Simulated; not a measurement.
# CH3CuF3P: molecular dynamics (part 1 of 2)

CH3CuF3P, SMILES [CH3][Cu-][P+](F)(F)F, computed with RKS PBE-d3bjatm/6-31G*.

The geometry comes from this level: PBE0-D4/def2-TZVP. Figures and captions count atoms from 1; the log counts them from 0 in places.

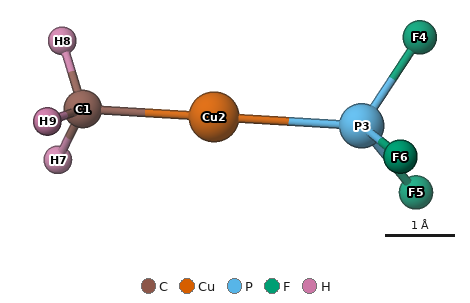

Figure 1. The structure as given in the input (ball-and-stick view, seen at a tilt; atoms are numbered from 1 in the order of the input). Sticks mark near contacts. Bond lengths as drawn: Cu–P 2.16 Å, C–Cu 1.92 Å, C–H 1.09 Å and F–P 1.55 Å.

### Input file
```yaml
crystal:
  periodic: [false, false, false]
  atoms:
    - {symbol: C, position_ang: [-0.241454, -1.712093, 1.264736]}
    - {symbol: Cu, position_ang: [-0.024634, -0.176911, 0.130228]}
    - {symbol: P, position_ang: [0.218919, 1.551528, -1.146276]}
    - {symbol: F, position_ang: [-0.618755, 1.629866, -2.449732]}
    - {symbol: F, position_ang: [1.624567, 1.841712, -1.735151]}
    - {symbol: F, position_ang: [-0.100068, 2.952043, -0.560087]}
    - {symbol: H, position_ang: [0.719989, -2.195205, 1.465848]}
    - {symbol: H, position_ang: [-0.897208, -2.456874, 0.802668]}
    - {symbol: H, position_ang: [-0.681356, -1.434076, 2.227765]}
basis:
  gaussian: {orbitals: "6-31G*"}
hamiltonian: {xc: {name: PBE}, dispersion: d3bjatm}
md: {timestep: 0.5 fs, n_steps: 30, ensemble: nve, temperature: 300, initial_velocities: maxwell_boltzmann, seed: 236}
```

Machine: 4 threads of Intel Xeon @ 2.90GHz, 15 GiB of memory available, shared host.

Launched with:
```bash
dft run in.yaml --threads 4 --pin off --events-out ev --progress --plain --max-ram 11315MiB
```

### Log
```
Functional definition: PBE
  name "PBE"
  cite "Perdew, Burke & Ernzerhof, Phys. Rev. Lett. 77, 3865 (1996) doi:10.1103/PhysRevLett.77.3865"
  parent pbe
  parameter kappa = 0.804
  parameter beta = 0.06672455060314922
  exchange = pbe_x(kappa = kappa, mu = beta*pi^2/3)
  correlation = pbe_c(beta = beta)
1255 factors; their error is unknown
mean field evaluation 1: about -63128.1825 eV, gradient 7.4e1 eV
mean field evaluation 2: about -62466.5953 eV, gradient 6.2e2 eV
mean field evaluation 4: about -63130.8656 eV, gradient 8.9e1 eV
mean field evaluation 8: about -63139.5813 eV, gradient 4.9e-1 eV
mean field evaluation 16: about -63139.5296 eV, gradient 3.6e-3 eV
mean field -63139.52960666 eV, -2320.3349155346 hartree, gradient 3.5e-5 eV, S^2 0.000000; 0 other end points of the search recorded, 0 dependent functions left out
the calculation of the forces begins
reference -63139.52965337 eV, -2320.3349172511 hartree; 40, 40 occupied and 81, 81 virtual orbitals, 1255 factors
md step     0: t =     0.00 fs  T =   300.0 K  F+E_penalty+E_count = -63139.70382984 eV  E_kin = 0.271446 eV  conserved = -63139.43238385 eV  (30 SCF iters)
these checks for a lower state are left out or cut short: starts, cluster_reference, orbital_swaps, neighbouring_geometries, increment
1255 factors; their error is unknown
mean field -63139.53232142 eV, -2320.3350153000 hartree, gradient 1.4e-5 eV, S^2 0.000000; 0 other end points of the search recorded, 0 dependent functions left out
the calculation of the forces begins
reference -63139.53236814 eV, -2320.3350170169 hartree; 40, 40 occupied and 81, 81 virtual orbitals, 1255 factors
md step     1: t =     0.50 fs  T =   302.8 K  F+E_penalty+E_count = -63139.70648951 eV  E_kin = 0.274024 eV  conserved = -63139.43246542 eV  (32 SCF iters)
[... from here on the SCF iterations and repeated set-up lines of each step are left out, up to the last step ...]
md step     2: t =     1.00 fs  T =   299.0 K  F+E_penalty+E_count = -63139.70298344 eV  E_kin = 0.270568 eV  conserved = -63139.43241513 eV  (32 SCF iters)
md step     3: t =     1.50 fs  T =   289.3 K  F+E_penalty+E_count = -63139.69401026 eV  E_kin = 0.261745 eV  conserved = -63139.43226493 eV  (32 SCF iters)
md step     4: t =     2.00 fs  T =   276.1 K  F+E_penalty+E_count = -63139.68188025 eV  E_kin = 0.249816 eV  conserved = -63139.43206424 eV  (32 SCF iters)
md step     5: t =     2.50 fs  T =   262.9 K  F+E_penalty+E_count = -63139.66974452 eV  E_kin = 0.237880 eV  conserved = -63139.43186447 eV  (32 SCF iters)
md step     6: t =     3.00 fs  T =   253.2 K  F+E_penalty+E_count = -63139.66077498 eV  E_kin = 0.229066 eV  conserved = -63139.43170854 eV  (32 SCF iters)
md step     7: t =     3.50 fs  T =   249.6 K  F+E_penalty+E_count = -63139.65746174 eV  E_kin = 0.225834 eV  conserved = -63139.43162726 eV  (32 SCF iters)
md step     8: t =     4.00 fs  T =   253.6 K  F+E_penalty+E_count = -63139.66110673 eV  E_kin = 0.229470 eV  conserved = -63139.43163719 eV  (32 SCF iters)
md step     9: t =     4.50 fs  T =   265.0 K  F+E_penalty+E_count = -63139.67155237 eV  E_kin = 0.239813 eV  conserved = -63139.43173912 eV  (32 SCF iters)
md step    10: t =     5.00 fs  T =   282.1 K  F+E_penalty+E_count = -63139.68717058 eV  E_kin = 0.255253 eV  conserved = -63139.43191778 eV  (33 SCF iters)
md step    11: t =     5.50 fs  T =   301.7 K  F+E_penalty+E_count = -63139.70513013 eV  E_kin = 0.272992 eV  conserved = -63139.43213860 eV  (33 SCF iters)
md step    12: t =     6.00 fs  T =   320.1 K  F+E_penalty+E_count = -63139.72196032 eV  E_kin = 0.289610 eV  conserved = -63139.43235028 eV  (33 SCF iters)
md step    13: t =     6.50 fs  T =   333.6 K  F+E_penalty+E_count = -63139.73437225 eV  E_kin = 0.301879 eV  conserved = -63139.43249327 eV  (33 SCF iters)
md step    14: t =     7.00 fs  T =   340.1 K  F+E_penalty+E_count = -63139.74020176 eV  E_kin = 0.307687 eV  conserved = -63139.43251488 eV  (33 SCF iters)
md step    15: t =     7.50 fs  T =   339.1 K  F+E_penalty+E_count = -63139.73920921 eV  E_kin = 0.306816 eV  conserved = -63139.43239347 eV  (33 SCF iters)
md step    16: t =     8.00 fs  T =   332.9 K  F+E_penalty+E_count = -63139.73336845 eV  E_kin = 0.301208 eV  conserved = -63139.43216024 eV  (33 SCF iters)
md step    17: t =     8.50 fs  T =   325.4 K  F+E_penalty+E_count = -63139.72634256 eV  E_kin = 0.294442 eV  conserved = -63139.43190032 eV  (33 SCF iters)
md step    18: t =     9.00 fs  T =   321.0 K  F+E_penalty+E_count = -63139.72215938 eV  E_kin = 0.290438 eV  conserved = -63139.43172162 eV  (33 SCF iters)
md step    19: t =     9.50 fs  T =   322.6 K  F+E_penalty+E_count = -63139.72356638 eV  E_kin = 0.291864 eV  conserved = -63139.43170251 eV  (33 SCF iters)
md step    20: t =    10.00 fs  T =   330.4 K  F+E_penalty+E_count = -63139.73084230 eV  E_kin = 0.298991 eV  conserved = -63139.43185082 eV  (33 SCF iters)
md step    21: t =    10.50 fs  T =   342.1 K  F+E_penalty+E_count = -63139.74167251 eV  E_kin = 0.309570 eV  conserved = -63139.43210212 eV  (33 SCF iters)
md step    22: t =    11.00 fs  T =   353.4 K  F+E_penalty+E_count = -63139.75211653 eV  E_kin = 0.319759 eV  conserved = -63139.43235803 eV  (33 SCF iters)
md step    23: t =    11.50 fs  T =   359.8 K  F+E_penalty+E_count = -63139.75811960 eV  E_kin = 0.325589 eV  conserved = -63139.43253083 eV  (33 SCF iters)
md step    24: t =    12.00 fs  T =   358.4 K  F+E_penalty+E_count = -63139.75686793 eV  E_kin = 0.324291 eV  conserved = -63139.43257680 eV  (33 SCF iters)
md step    25: t =    12.50 fs  T =   348.1 K  F+E_penalty+E_count = -63139.74751027 eV  E_kin = 0.315013 eV  conserved = -63139.43249769 eV  (33 SCF iters)
md step    26: t =    13.00 fs  T =   330.3 K  F+E_penalty+E_count = -63139.73117381 eV  E_kin = 0.298845 eV  conserved = -63139.43232832 eV  (33 SCF iters)
md step    27: t =    13.50 fs  T =   307.6 K  F+E_penalty+E_count = -63139.71045426 eV  E_kin = 0.278338 eV  conserved = -63139.43211587 eV  (33 SCF iters)
md step    28: t =    14.00 fs  T =   283.8 K  F+E_penalty+E_count = -63139.68865842 eV  E_kin = 0.256750 eV  conserved = -63139.43190887 eV  (33 SCF iters)
md step    29: t =    14.50 fs  T =   262.2 K  F+E_penalty+E_count = -63139.66901867 eV  E_kin = 0.237267 eV  conserved = -63139.43175154 eV  (33 SCF iters)
these checks for a lower state are left out or cut short: starts, cluster_reference, orbital_swaps, neighbouring_geometries, increment
1255 factors; their error is unknown
mean field -63139.47886956 eV, -2320.3330509806 hartree, gradient 1.3e-5 eV, S^2 0.000000; 0 other end points of the search recorded, 0 dependent functions left out
the calculation of the forces begins
reference -63139.47891629 eV, -2320.3330526977 hartree; 40, 40 occupied and 81, 81 virtual orbitals, 1255 factors
1255 factors; their error is unknown
mean field evaluation 256: about -63139.4789 eV, gradient 1.3e-5 eV
mean field -63139.47886956 eV, -2320.3330509806 hartree, gradient 1.3e-5 eV, S^2 0.000000; 1 other end points of the search recorded, 0 dependent functions left out
the calculation of the forces begins
reference -63139.47891629 eV, -2320.3330526977 hartree; 40, 40 occupied and 81, 81 virtual orbitals, 1255 factors
md step    30: t =    15.00 fs  T =   245.7 K  F+E_penalty+E_count = -63139.65401401 eV  E_kin = 0.222342 eV  conserved = -63139.43167154 eV  (33 SCF iters)
```

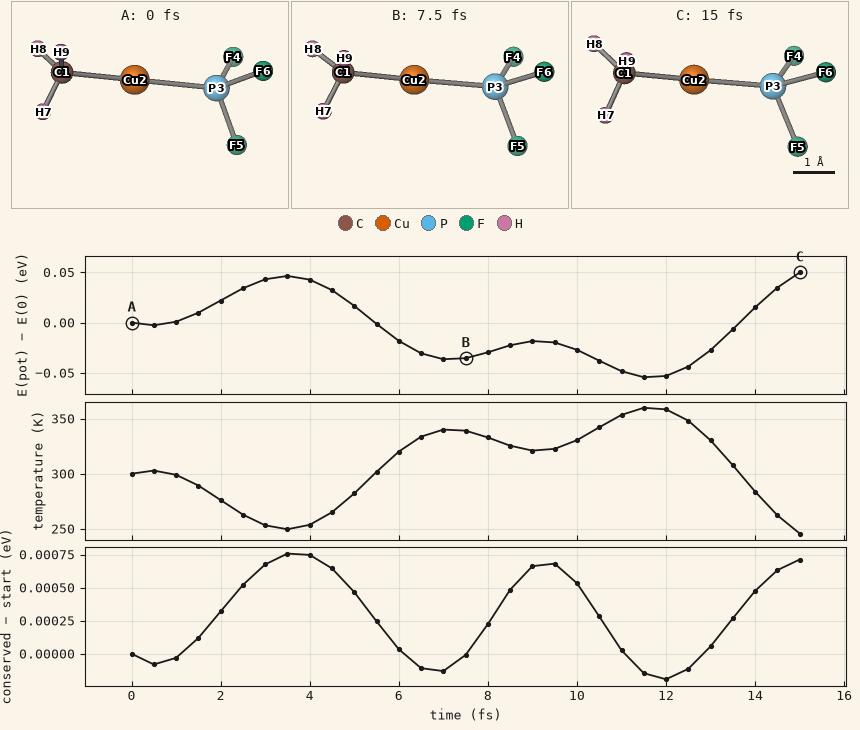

Figure 2. Frames of the molecular dynamics (ball-and-stick, seen at a tilt) above the curves, on which the letters mark them. The trajectory kept here has 31 frames over 15 fs. The temperature starts at 300 K, ranges from 246 to 360 K and averages 323 K over the second half. The potential energy ends 0.050 eV above its first value. The conserved quantity stays within 0.00095 eV. After an unweighted best fit of the last frame on the first, the root-mean-square displacement is 0.13 Å, and H8 has moved furthest (0.22 Å).

```
Total energy: -63139.65406074 eV, -2320.3394891374 hartree
Atom 0 at    -0.223818    -1.659936     1.222723 Å, force     0.509201    -0.933466     1.060813 eV/Å
Atom 1 at    -0.026505    -0.189683     0.124817 Å, force    -0.317410     0.736639    -0.845430 eV/Å
Atom 2 at     0.172169     1.480457    -1.100103 Å, force     1.356852     2.126452    -1.111053 eV/Å
Atom 3 at    -0.645702     1.640951    -2.500045 Å, force     0.317361    -0.467113     0.924262 eV/Å
Atom 4 at     1.672574     1.877983    -1.702576 Å, force    -1.291800    -0.981332     0.566300 eV/Å
Atom 5 at    -0.060477     3.021357    -0.581093 Å, force    -0.304354    -1.308562     0.119646 eV/Å
Atom 6 at     0.807304    -2.168556     1.326501 Å, force    -1.203451     0.310827    -0.078580 eV/Å
Atom 7 at    -1.007376    -2.465478     1.062271 Å, force     0.742949     0.685983    -0.241369 eV/Å
Atom 8 at    -0.457264    -1.283536     2.260657 Å, force     0.190653    -0.169428    -0.394590 eV/Å
Dipole moment:    -0.020257     0.002294     0.029408 e Å
```

### Trajectory as extended XYZ (Å, eV, eV/Å), 31 frames, from step=0 to step=30
```
9
Properties=species:S:1:pos:R:3:forces:R:3 step=0 time_fs=0.0 energy=-63139.70383 temperature=300.0
C    -0.2415   -1.7121    1.2647    0.1651   1.1696  -0.8642
Cu   -0.0246   -0.1769    0.1302    0.0640   0.4557  -0.3362
P     0.2189    1.5515   -1.1463   -0.4559  -3.2376   2.3905
F    -0.6188    1.6299   -2.4497   -0.9946   0.0847  -1.5399
F     1.6246    1.8417   -1.7352    1.6661   0.3359  -0.6922
F    -0.1001    2.9520   -0.5601   -0.3797   1.6529   0.7014
H     0.7200   -2.1952    1.4658    0.2809  -0.2039   0.1036
H    -0.8972   -2.4569    0.8027   -0.2055  -0.2824  -0.0957
H    -0.6814   -1.4341    2.2278   -0.1404   0.0251   0.3327
9
Properties=species:S:1:pos:R:3:forces:R:3 step=1 time_fs=0.5 energy=-63139.70649 temperature=302.8
C    -0.2424   -1.7105    1.2631    0.3695   0.8172  -0.7697
Cu   -0.0246   -0.1776    0.1304    0.0488   0.4555  -0.3716
P     0.2162    1.5513   -1.1470   -0.2513  -3.2346   2.4661
F    -0.6177    1.6303   -2.4485   -1.0757   0.0873  -1.6650
F     1.6254    1.8432   -1.7337    1.5740   0.2993  -0.6574
F    -0.0980    2.9525   -0.5619   -0.4020   1.6833   0.7238
H     0.7293   -2.2013    1.4662   -0.0505  -0.0134   0.0196
H    -0.9000   -2.4710    0.8114   -0.0820  -0.0769   0.0123
H    -0.6691   -1.4255    2.2335   -0.1308  -0.0178   0.2417
9
Properties=species:S:1:pos:R:3:forces:R:3 step=2 time_fs=1.0 energy=-63139.70298 temperature=299.0
C    -0.2432   -1.7087    1.2614    0.5324   0.4744  -0.6497
Cu   -0.0246   -0.1783    0.1306    0.0337   0.4562  -0.4067
P     0.2135    1.5509   -1.1476   -0.0460  -3.2086   2.5277
F    -0.6167    1.6307   -2.4474   -1.1487   0.0884  -1.7769
F     1.6264    1.8448   -1.7324    1.4698   0.2590  -0.6171
F    -0.0959    2.9531   -0.5637   -0.4210   1.6974   0.7407
H     0.7385   -2.2075    1.4665   -0.3538   0.1642  -0.0587
H    -0.9030   -2.4853    0.8201    0.0456   0.1372   0.1158
H    -0.6572   -1.4169    2.2397   -0.1120  -0.0682   0.1248
9
Properties=species:S:1:pos:R:3:forces:R:3 step=3 time_fs=1.5 energy=-63139.69401 temperature=289.3
C    -0.2440   -1.7069    1.2595    0.6518   0.1619  -0.5092
Cu   -0.0246   -0.1790    0.1307    0.0186   0.4580  -0.4414
P     0.2107    1.5502   -1.1479    0.1572  -3.1599   2.5742
F    -0.6159    1.6311   -2.4466   -1.2123   0.0878  -1.8739
F     1.6276    1.8463   -1.7311    1.3552   0.2153  -0.5724
F    -0.0939    2.9540   -0.5653   -0.4367   1.6951   0.7518
H     0.7469   -2.2132    1.4667   -0.6097   0.3190  -0.1274
H    -0.9059   -2.4993    0.8291    0.1646   0.3448   0.2059
H    -0.6455   -1.4086    2.2463   -0.0887  -0.1222  -0.0077
9
Properties=species:S:1:pos:R:3:forces:R:3 step=4 time_fs=2.0 energy=-63139.68188 temperature=276.1
C    -0.2446   -1.7050    1.2575    0.7315  -0.1066  -0.3551
Cu   -0.0246   -0.1797    0.1308    0.0032   0.4613  -0.4756
P     0.2080    1.5493   -1.1481    0.3554  -3.0889   2.6048
F    -0.6152    1.6315   -2.4460   -1.2655   0.0855  -1.9542
F     1.6290    1.8479   -1.7299    1.2319   0.1689  -0.5239
F    -0.0919    2.9550   -0.5668   -0.4492   1.6765   0.7572
H     0.7538   -2.2182    1.4666   -0.8071   0.4453  -0.1845
H    -0.9083   -2.5125    0.8386    0.2655   0.5336   0.2762
H    -0.6341   -1.4005    2.2528   -0.0658  -0.1756  -0.1450
9
Properties=species:S:1:pos:R:3:forces:R:3 step=5 time_fs=2.5 energy=-63139.66974 temperature=262.9
C    -0.2451   -1.7031    1.2554    0.7775  -0.3230  -0.1952
Cu   -0.0247   -0.1803    0.1309   -0.0123   0.4664  -0.5091
P     0.2053    1.5481   -1.1480    0.5462  -2.9966   2.6186
F    -0.6148    1.6319   -2.4456   -1.3074   0.0815  -2.0164
F     1.6306    1.8496   -1.7288    1.1018   0.1200  -0.4723
F    -0.0900    2.9563   -0.5683   -0.4585   1.6418   0.7569
H     0.7587   -2.2221    1.4661   -0.9416   0.5403  -0.2289
H    -0.9102   -2.5243    0.8488    0.3414   0.6940   0.3229
H    -0.6228   -1.3928    2.2591   -0.0470  -0.2243  -0.2765
9
Properties=species:S:1:pos:R:3:forces:R:3 step=6 time_fs=3.0 energy=-63139.66077 temperature=253.2
C    -0.2454   -1.7013    1.2533    0.7961  -0.4831  -0.0377
Cu   -0.0247   -0.1810    0.1310   -0.0283   0.4731  -0.5418
P     0.2027    1.5467   -1.1478    0.7271  -2.8838   2.6149
F    -0.6144    1.6324   -2.4455   -1.3373   0.0758  -2.0593
F     1.6323    1.8512   -1.7277    0.9666   0.0691  -0.4184
F    -0.0882    2.9578   -0.5697   -0.4650   1.5917   0.7511
H     0.7615   -2.2248    1.4650   -1.0117   0.6028  -0.2605
H    -0.9112   -2.5346    0.8597    0.3878   0.8191   0.3445
H    -0.6117   -1.3857    2.2646   -0.0352  -0.2647  -0.3929
9
Properties=species:S:1:pos:R:3:forces:R:3 step=7 time_fs=3.5 energy=-63139.65746 temperature=249.6
C    -0.2455   -1.6996    1.2512    0.7918  -0.5847   0.1101
Cu   -0.0247   -0.1816    0.1311   -0.0448   0.4816  -0.5737
P     0.2001    1.5450   -1.1473    0.8962  -2.7517   2.5932
F    -0.6143    1.6328   -2.4457   -1.3547   0.0683  -2.0817
F     1.6341    1.8528   -1.7267    0.8279   0.0166  -0.3630
F    -0.0864    2.9595   -0.5709   -0.4687   1.5268   0.7402
H     0.7617   -2.2259    1.4633   -1.0181   0.6326  -0.2793
H    -0.9113   -2.5428    0.8715    0.4025   0.9044   0.3411
H    -0.6006   -1.3792    2.2692   -0.0320  -0.2939  -0.4868
9
Properties=species:S:1:pos:R:3:forces:R:3 step=8 time_fs=4.0 energy=-63139.66111 temperature=253.6
C    -0.2455   -1.6980    1.2491    0.7676  -0.6266   0.2416
Cu   -0.0247   -0.1822    0.1311   -0.0618   0.4915  -0.6045
P     0.1975    1.5432   -1.1466    1.0519  -2.6015   2.5529
F    -0.6143    1.6333   -2.4462   -1.3592   0.0590  -2.0833
F     1.6360    1.8545   -1.7257    0.6873  -0.0370  -0.3065
F    -0.0847    2.9614   -0.5721   -0.4700   1.4480   0.7244
H     0.7596   -2.2256    1.4610   -0.9618   0.6297  -0.2857
H    -0.9105   -2.5489    0.8840    0.3843   0.9468   0.3138
H    -0.5896   -1.3734    2.2726   -0.0382  -0.3098  -0.5526
9
Properties=species:S:1:pos:R:3:forces:R:3 step=9 time_fs=4.5 energy=-63139.67155 temperature=265.0
C    -0.2453   -1.6965    1.2471    0.7245  -0.6082   0.3513
Cu   -0.0247   -0.1827    0.1311   -0.0794   0.5027  -0.6342
P     0.1951    1.5411   -1.1458    1.1928  -2.4348   2.4940
F    -0.6145    1.6338   -2.4469   -1.3508   0.0478  -2.0636
F     1.6380    1.8561   -1.7248    0.5463  -0.0914  -0.2496
F    -0.0830    2.9634   -0.5732   -0.4691   1.3566   0.7042
H     0.7552   -2.2238    1.4579   -0.8438   0.5939  -0.2797
H    -0.9087   -2.5527    0.8974    0.3331   0.9446   0.2643
H    -0.5786   -1.3683    2.2747   -0.0537  -0.3111  -0.5868
```

Cost: the run behind this (9 atoms in its input) took 33 s (wall time) on 4 threads of Intel Xeon Platinum 8375C. The machine was shared, and the program was a development build.
